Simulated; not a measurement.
# Si_i (6-fold void) in SiC (P6_3mc), charge +2

Aim: the structure, spin and electronic states of Si_i (6-fold void) in SiC (P6_3mc) with charge +2. The model is a cell of 108 host atoms with 1 Si put in.

Method: plane-wave PAW DFT, r2SCAN and PBEsol; relaxation and single points of a defect supercell at fixed charge in a uniform background.

### 1. The structure

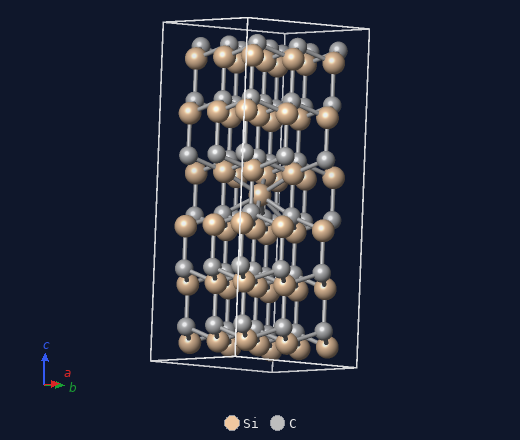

The starting structure, seen slightly off an axis (silicon light orange, carbon light grey).

The cell holds 109 atoms: 55 Si and 54 C. Cell: a = 9.236 Å, b = 9.236 Å, c = 15.108 Å, α = 90.0°, β = 90.0°, γ = 120.0°. It derives from SiC (space group P6_3mc). Nearest the centre at fractional (0.111, 0.222, 0.437): Si109 at 0.00 Å, Si5 at 2.01 Å, Si53 at 2.01 Å, Si17 at 2.01 Å, C8 at 2.01 Å, C56 at 2.01 Å, C20 at 2.01 Å, Si74 at 2.37 Å. The cell carries charge +2.

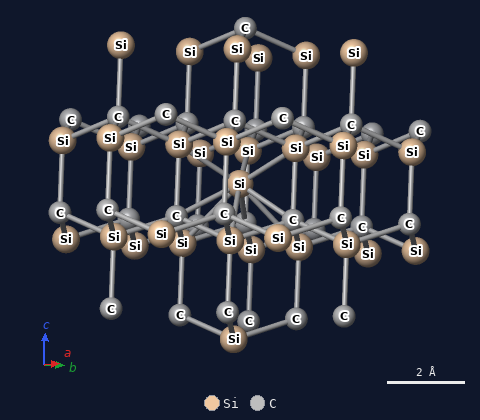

The atoms within 5 Å of the centre.

Screening for the image-charge correction: ε∞ = (7.09, 7.09, 7.35), ε0 = (10.43, 10.43, 10.95), computed on the host (DFPT, PBEsol, on the r2SCAN cell), and a cell off the functional's own equilibrium shifts the ionic part.

The cell's shortest repeat is 9.2 Å.

### 2. Relaxing the atoms, r2SCAN

Each atom starts 0.05 Å or so off its site in a random direction: a symmetric start keeps its symmetry, and would miss off-centre moves and Jahn–Teller distortions. Forces are taken at one point at (¼, ¼, ¼). The cell holds 2 electrons fewer than the neutral one, with a uniform background that keeps it neutral on the whole.

Contents of qp2.relax/input.yaml:

```yaml
crystal:
  lattice:
    - [3.07866498, 0.0, 0.0]
    - [-1.53933249, 2.66620208, 0.0]
    - [0.0, 0.0, 15.1078644]
  atoms:
    - { symbol: Si, position: [0.33333333, 0.66666667, 0.8329854] }
    - { symbol: Si, position: [0.66666667, 0.33333333, 0.3329854] }
    - { symbol: Si, position: [0.66666667, 0.33333333, 0.66650102] }
    - { symbol: Si, position: [0.33333333, 0.66666667, 0.16650102] }
    - { symbol: Si, position: [0.0, 0.0, 0.49972248] }
    - { symbol: Si, position: [0.0, 0.0, 0.99972248] }
    - { symbol: C, position: [0.0, 0.0, 0.87436694] }
    - { symbol: C, position: [0.0, 0.0, 0.37436694] }
    - { symbol: C, position: [0.33333333, 0.66666667, 0.70799668] }
    - { symbol: C, position: [0.66666667, 0.33333333, 0.20799668] }
    - { symbol: C, position: [0.66666667, 0.33333333, 0.54152848] }
    - { symbol: C, position: [0.33333333, 0.66666667, 0.04152848] }
  supercell: [3, 3, 1]
  defects:
    - { interstitial: { symbol: Si, position: [0.111111, 0.222222, 0.437048] } }
total_charge: 2
basis:
  ecutwfc: 500
  xc_grid: 2
hamiltonian:
  xc: r2scan
  pseudopotentials: { kind: paw, paw: { folder: soft_1 } }
kpoints:
  mp_grid: { grid: [1, 1, 1], shift: [0.25, 0.25, 0.25] }
scf:
  occupations: { method: fixed }
  max_iter: 80
output:
  forces: true
  charged_corrections:
    epsilon: [7.09, 7.09, 7.35]
    static_epsilon: [10.43, 10.43, 10.95]
relax:
  f_tol: 0.02
  max_steps: 80
  random_displacement: { amplitude: 0.05, seed: 5209 }
checkpoint:
  write: "../qp2.relax.run"
  compress: false
  write_wavefunctions: true
  write_every: 100000
```

The run is started by

```
$ dft run input.yaml --threads 4 --pin off --max-ram 15073MiB --backend cpu --events-out ev --progress --plain --runs-dir out
```

Numbers of over 12 decimals in the logs are rounded to 6 here.

Log:

```text
[... repeated set-up lines and file paths are left out, and long positions are rounded to six places ...]
Engine: dft, aarch64-unknown-linux-gnu
Pseudopotentials: kind: paw
Pseudopotential: Si, paw, valence charge 4, recommended cutoff 500 eV (meta_gga), soft_1/Si.paw
Pseudopotential: C, paw, valence charge 4, recommended cutoff 500 eV (meta_gga), soft_1/C.paw
Functional definition: r2SCAN
  parameter k0 = 0.174
  parameter k1 = 0.065
  parameter a1 = 4.9479
  exchange = r2scan_x(k0 = k0, k1 = k1, a1 = a1)
  correlation = r2scan_c
Crystal: 109 atoms, lattice volume = 1116.095 Å³
Basis set: ecut = 500 eV, 28399 PW (Γ), exchange–correlation on 144×144×240 points (8 copies of the dense FFT grid, shifted against one another)
Bands: 326, of which v1, the nominal top of the filled ones, is band 217 counted from 1 (216 counted from 0)
Symmetry: 1 space group operations
k-points: 1
Non-local potential: Si, projectors of the file, l = 0: 2, l = 1: 2, l = 2: 1
Non-local potential: C, projectors of the file, l = 0: 2, l = 1: 2, l = 2: 1
PAW form: soft (Blöchl's): semilocal exchange-correlation on the pseudo side does not see the compensation charge
PAW frozen core: Si, regenerated for the run's functional (the file was generated under x = pbe(κ = 0.804, μ = 0.219515), c = pbe(β = 0.066725))
PAW frozen core: C, regenerated for the run's functional (the file was generated under x = pbe(κ = 0.804, μ = 0.219515), c = pbe(β = 0.066725))
PAW one-centre angular grid: Si, 302 points (default); XC on 160 Gauss nodes
PAW one-centre angular grid: C, 302 points (default); XC on 219 of its mesh's 2255 points in the sphere
Initial density: superposition of atomic densities (chi_scale 0.1, normalization cell, long waves kept (reshape's long-wave potential 0.12 eV rms))
Initial wavefunctions: pseudopotential atomic-orbital guess
Functional: x = r2scan, c = r2scan; τ floored in thin density (d = 2e-4 eV/Å³)
SCF iter   1: F=—  HF=-48842.064180 eV  |F-HF|=—  |Δ(HF+E_count)|=         —  Δρ=1.34e-1  dr2=2.48e2  dr2_τ=2.76e1  ethr=3.10e-3  ⟨swp⟩=5.0  Hψ=1120  notcnv=0  defer=105
preconditioner: auto → Resta (q_TF=auto, 2.331 Å⁻¹)  ε∞=3.9  [insulator: Δε(μ)=2.477 eV  Ē_g=13.641 eV  n_scr=244 (ndim 8)  ℏωp=23.2 eV  f_vac=0.000  ε∞_Penn≈3.9]
SCF iter   2: F=—  HF=-48779.874249 eV  |F-HF|=—  |Δ(HF+E_count)|=    6.22e1  Δρ=4.91e-2  dr2=2.57e1  dr2_τ=2.84e0  ethr=3.10e-3  ⟨swp⟩=3.0  Hψ=678  notcnv=0  defer=106
SCF iter   3: F=—  HF=-48781.189753 eV  |F-HF|=—  |Δ(HF+E_count)|=    1.32e0  Δρ=1.88e-2  dr2=2.65e0  dr2_τ=9.08e-2  ethr=3.10e-3  ⟨swp⟩=3.0  Hψ=431  notcnv=0  defer=107
SCF iter   4: F=—  HF=-48781.681358 eV  |F-HF|=—  |Δ(HF+E_count)|=   4.92e-1  Δρ=1.92e-3  dr2=3.88e-2  dr2_τ=4.66e-3  ethr=6.11e-4  ⟨swp⟩=3.0  Hψ=553  notcnv=0  defer=107
SCF iter   5: F=—  HF=-48781.684595 eV  |F-HF|=—  |Δ(HF+E_count)|=   3.24e-3  Δρ=5.67e-4  dr2=3.47e-3  dr2_τ=2.86e-4  ethr=8.95e-6  ⟨swp⟩=4.0  Hψ=445  notcnv=0  defer=107
SCF iter   6: F=—  HF=-48781.685016 eV  |F-HF|=—  |Δ(HF+E_count)|=   4.21e-4  Δρ=1.61e-4  dr2=5.42e-4  dr2_τ=3.37e-5  ethr=8.00e-7  ⟨swp⟩=2.0  Hψ=543  notcnv=0  defer=107
SCF iter   7: F=—  HF=-48781.684995 eV  |F-HF|=—  |Δ(HF+E_count)|=   2.11e-5  Δρ=4.11e-5  dr2=2.48e-5  dr2_τ=1.31e-6  ethr=1.25e-7  ⟨swp⟩=2.0  Hψ=437  notcnv=0  defer=107
SCF iter   8: F=-48781.684997 eV  HF=-48781.684998 eV  |F-HF|=4.17e-7  |Δ(HF+E_count)|=   3.05e-6  Δρ=1.09e-5  dr2=1.65e-6  dr2_τ=1.36e-7  ethr=2.30e-9  ⟨swp⟩=5.0  Hψ=928  notcnv=0
SCF 1 converged in 8 iterations: F = -48781.684997 eV  dr2 = 1.65e-6
  greatest PAW one-centre occupation: 0.792 electrons in one spin orbital (limit 2), on the Si atom at site 108 (counted from 0), in its partial waves of l = 0
relax step   1: F+E_penalty+E_count = -48781.68499714 eV  Δ(F+E_penalty+E_count) = +0.000e0 eV  max|allowed force component| = 5.921e0 eV/Å  Δτ_max = 0.0000 Å  (8 SCF iters, dr2 threshold 1.00e-5 eV, accepted)
[... the SCF cycles and remarks between the steps are left out from here to the last step ...]
relax step   2: F+E_penalty+E_count = -48787.33150003 eV  Δ(F+E_penalty+E_count) = -5.647e0 eV  max|allowed force component| = 2.842e0 eV/Å  Δτ_max = 0.1355 Å  (6 SCF iters, dr2 threshold 1.00e-4 eV, accepted)
relax step   3: F+E_penalty+E_count = -48788.93569071 eV  Δ(F+E_penalty+E_count) = -1.604e0 eV  max|allowed force component| = 7.816e-1 eV/Å  Δτ_max = 0.2000 Å  (6 SCF iters, dr2 threshold 1.00e-4 eV, accepted)
relax step   4: F+E_penalty+E_count = -48788.52051119 eV  Δ(F+E_penalty+E_count) = +4.152e-1 eV  max|allowed force component| = 1.869e0 eV/Å  Δτ_max = 0.2000 Å  (6 SCF iters, dr2 threshold 4.62e-5 eV, rejected (line search))
relax step   5: F+E_penalty+E_count = -48789.13273326 eV  Δ(F+E_penalty+E_count) = -1.970e-1 eV  max|allowed force component| = 3.260e-1 eV/Å  Δτ_max = 0.0797 Å  (8 SCF iters, accepted)
relax step   6: F+E_penalty+E_count = -48789.13991301 eV  Δ(F+E_penalty+E_count) = -7.180e-3 eV  max|allowed force component| = 9.917e-2 eV/Å  Δτ_max = 0.0147 Å  (4 SCF iters, dr2 threshold 8.04e-6 eV, accepted)
relax step   7: F+E_penalty+E_count = -48789.14215383 eV  Δ(F+E_penalty+E_count) = -2.241e-3 eV  max|allowed force component| = 1.456e-2 eV/Å  Δτ_max = 0.0082 Å  (5 SCF iters, dr2 threshold 9.10e-7 eV, accepted)
iter 1 solved again at ethr=2.18e-11 eV; its pass at ethr=3.10e-3 eV (dr2=9.45e-8 eV) is discarded
SCF iter   1: F=—  HF=-48789.142154 eV  |F-HF|=—  |Δ(HF+E_count)|=         —  Δρ=2.59e-6  dr2=9.44e-8  dr2_τ=1.20e-8  ethr=2.18e-11  ⟨swp⟩=1.0  Hψ=735  notcnv=0  defer=104
SCF iter   2: F=-48789.142154 eV  HF=-48789.142154 eV  |F-HF|=6.87e-9  |Δ(HF+E_count)|=   6.10e-9  Δρ=1.06e-6  dr2=1.06e-8  dr2_τ=1.03e-9  ethr=2.17e-11  ⟨swp⟩=4.0  Hψ=889  notcnv=0
SCF 8 converged in 2 iterations: F = -48789.142154 eV  dr2 = 1.06e-8
relax step   8: F+E_penalty+E_count = -48789.14215387 eV  Δ(F+E_penalty+E_count) = -4.179e-8 eV  max|allowed force component| = 1.456e-2 eV/Å  Δτ_max = 0.0000 Å  (2 SCF iters, accepted)
NSCF: frozen V_eff on 1 k-points
the band table was solved once a step of the walk had ended and its energy, with any forces and stress, was formed, with the checks that follow a solve (1722 applications of the Hamiltonian). They found nothing against the state; [...]
iter 1 solved again at ethr=2.44e-12 eV; its pass at ethr=3.10e-3 eV (dr2=1.06e-8 eV) is discarded
SCF iter   1: F=—  HF=-48789.142154 eV  |F-HF|=—  |Δ(HF+E_count)|=         —  Δρ=1.06e-6  dr2=1.06e-8  dr2_τ=1.03e-9  ethr=2.44e-12  ⟨swp⟩=2.0  Hψ=1108  notcnv=0
SCF iter   2: F=-48789.142154 eV  HF=-48789.142154 eV  |F-HF|=3.49e-9  |Δ(HF+E_count)|=   5.29e-9  Δρ=6.56e-7  dr2=3.72e-9  dr2_τ=8.57e-11  ethr=2.44e-12  ⟨swp⟩=3.0  Hψ=672  notcnv=0
SCF 9 converged in 2 iterations: F = -48789.142154 eV  dr2 = 3.72e-9
NSCF: frozen V_eff on 1 k-points
the band table was solved once a step of the walk had ended and its energy, with any forces and stress, was formed, with the checks that follow a solve (1063 applications of the Hamiltonian). They found nothing against the state; [...]
SCF converged after 2 iterations
Free energy (F): -48789.142154 eV
Harris-Foulkes:  -48789.142154 eV  (|F-HF|=3.49e-9)
Internal energy: -48789.142154 eV  (E = F + TS)
E sigma→0 (E₀):  -48789.142154 eV
Fermi energy:    10.727234 eV
--- Per-component energies (eV) ---
  E_band       = 1420.763286
  E_kinetic    = 7245.063156
  E_local      = -5102.359604  (includes V_loc(G=0)·N_el)
  E_nonlocal   = 2398.220137
  E_hartree    = 1742.893587
  E_xc         = -5519.649702
  E_vxc        = -6398.177465  (∫ρ·V_xc dr)
  E_paw        = -33991.612193  (= ΣΔE_a)
  E_vpaw       = -505.217917  (= ΣTr[D̂ρ^β])
  E_aug_tail   = 0.000817  (compensation charges beyond the density's cutoff)
  E_vtau       = 297.447035  (kinetic-family band-sum trace: ∫τ·v_τ [+ j·A + Jᵃ·Aᵃ] dr)
  E_ewald      = -15556.156741
  E_core_change = -5.541610  (= ΣΔE_core)
  E_smearing   = -0.000000  (= −TS)
  E_closure    = -0.000000  (closes the sum)
  E_deformation_potential = 36.613079  (in the stress; not in F)
  Σ components = -48789.142154   (vs F -48789.142154, Δ=0.00e0)
--- Forces (eV/Å), atoms counted from 1 ---
  atom   1  Si    -0.00025110     0.00173730     0.00470312
  atom   2  Si     0.00422526    -0.00808871    -0.01008615
  [... 2 atoms left out ...]
  atom   5  Si    -0.00001139    -0.00529745    -0.00495205
  [... 2 atoms left out ...]
  atom   8  C     -0.00758060    -0.00393159     0.00580222
  [... 5 atoms left out ...]
  atom  14  Si     0.00107478     0.00332252    -0.00018697
  [... 2 atoms left out ...]
  atom  17  Si    -0.00047101     0.00667652    -0.00279253
  [... 2 atoms left out ...]
  atom  20  C      0.01334024    -0.00985877     0.01444447
  [... 32 atoms left out ...]
  atom  53  Si     0.00011666     0.00824623     0.01203981
  [... 2 atoms left out ...]
  atom  56  C     -0.00774000     0.00206416    -0.00217194
  [... 17 atoms left out ...]
  atom  74  Si    -0.00022819    -0.00718902    -0.00082437
  [... 34 atoms left out ...]
  atom 109  Si    -0.01096489     0.01355618    -0.00151065
  max |Σ_I F_I| component: 1.22e-2 eV/Å
--- Charged-cell corrections in eV (Makov–Payne, q = +2.000 e, ε = [10.430, 10.430, 10.950]) ---
  F (periodic)     = -48789.142154  (uncorrected; the corrections below are reported, never added to it)
  E_corr1          = +0.666091  (monopole, q²α_M/2ε̄L, of the cell on which ε is isotropic)
  F Makov-Payne    = -48788.476063  (F + E_corr1; no measured alignment; for a localised charge, not one spread in a band: unchecked)
  no potential alignment in this run, which stands beside a crystal: run the host's input off dft write-host-input, and read the two finished runs by dft place-levels (neither reads a slab, a wire or a sheet, whose cell leaves a vacuum)
--- Band table (eV) ---
  k-point 0: bands = ["-7.2875", "-6.2542", "-5.9730", "-5.9497", [... 318 left out ...] "18.2394", "18.2794", "18.3102", "18.3311"]
--- Relaxed structure (8 steps of the walk, 7 accepted, 0 SCFs on fresh bases) ---
  F+E_penalty+E_count = -48789.14215387 eV   max|allowed force component| = 1.456e-2 eV/Å
  atoms:
    - { symbol: Si, position: [0.111343, 0.221663, 0.833809] }
    - { symbol: Si, position: [0.231241, 0.101985, 0.323847] }
    [... 2 atoms left out ...]
    - { symbol: Si, position: [-0.001789, -0.001638, 0.509338] }
    [... 2 atoms left out ...]
    - { symbol: C, position: [-0.000381, 0.002060, 0.372539] }
    [... 5 atoms left out ...]
    - { symbol: Si, position: [0.232122, 0.465404, 0.323801] }
    [... 2 atoms left out ...]
    - { symbol: Si, position: [-0.001719, 0.334866, 0.509604] }
    [... 2 atoms left out ...]
    - { symbol: C, position: [3.6193935405853805e-5, 0.333138, 0.372951] }
    [... 32 atoms left out ...]
    - { symbol: Si, position: [0.334709, 0.335011, 0.509282] }
    [... 2 atoms left out ...]
    - { symbol: C, position: [0.331172, 0.333747, 0.372479] }
    [... 17 atoms left out ...]
    - { symbol: Si, position: [0.867807, 0.101208, 0.323815] }
    [... 34 atoms left out ...]
    - { symbol: Si, position: [0.110332, 0.222886, 0.413159] }
```

The job ended after 3.6 min (4 threads of Arm Neoverse V2, shared host; peak memory 3 GiB; 14 min of CPU time).

Step by step:

```
step  energy less that of the first step (eV)  largest force component (eV/Å)
   1                                   0.0000                          5.9208
   2                                  -5.6465                          2.8420
   3                                  -7.2507                          0.7816
   4                                  -6.8355                          1.8692
   5                                  -7.4477                          0.3260
   6                                  -7.4549                          0.0992
   7                                  -7.4572                          0.0146
   8                                  -7.4572                          0.0146
```

Relaxation step 4 was tried and not accepted.

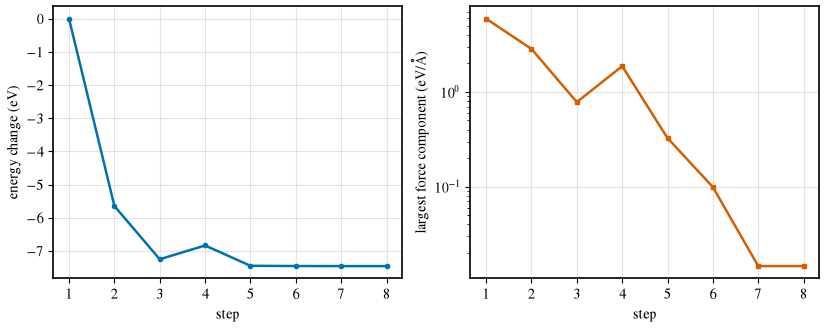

Energy and largest force along the relaxation.

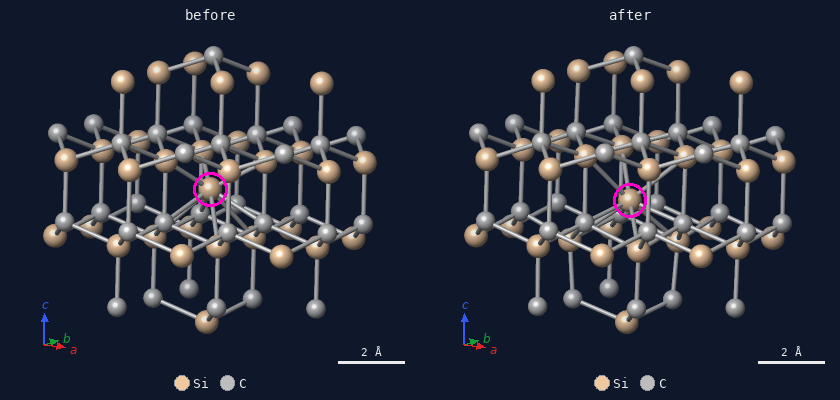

Before and after: the atoms that start within 5 Å of the centre. Si109, which moves most, is ringed if it is among them.

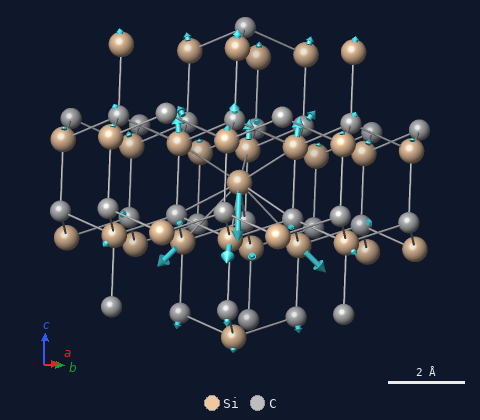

Displacements in the relaxation from the typed sites near the centre, exaggerated, the mean shift taken out; the longest in the cell stands for 0.36 Å.

The atoms that moved most (Å, from the sites as typed, ahead of the random displacement, the mean shift of all atoms taken out):

```
 atom      dx      dy      dz  length
Si109  -0.008   0.005  -0.359   0.359
 Si14  -0.003   0.168  -0.137   0.217
 Si74  -0.147  -0.079  -0.137   0.216
  Si2   0.128  -0.073  -0.136   0.201
 Si17  -0.021   0.012   0.151   0.153
  Si5  -0.007  -0.013   0.147   0.148
 Si53   0.007   0.013   0.146   0.147
  C23  -0.006   0.056   0.070   0.090
```

The largest force component ends at 0.0146 eV/Å, within the tolerance of 0.02 eV/Å. The energy fell by 7.46 eV, counted from the randomly displaced start.

Neighbours of Si109 at the end:

```
atom  distance (Å)
 C20         1.866
  C8         1.870
 C56         1.870
Si53         2.309
Si17         2.310
 Si5         2.310
 Si2         2.358
Si74         2.363
Si14         2.363
```

[end of part 1 of 2]

[Logs are printed without paths, hosts, clocks, repeated set-up lines and the standing remarks that a program may print on its own settings, such as how far it seeks lower states.]

[Hosts, paths, dates, database ids (printed as entryN), source tags and the programs' standing remarks are cut or masked in the printed files.]

[A defect's name tells the site on which it was built; relaxed atoms can leave that site.]

[For some hosts the program warned that the k-mesh of the response run may be too coarse for force constants and the static dielectric constant; such warnings are not shown here.]
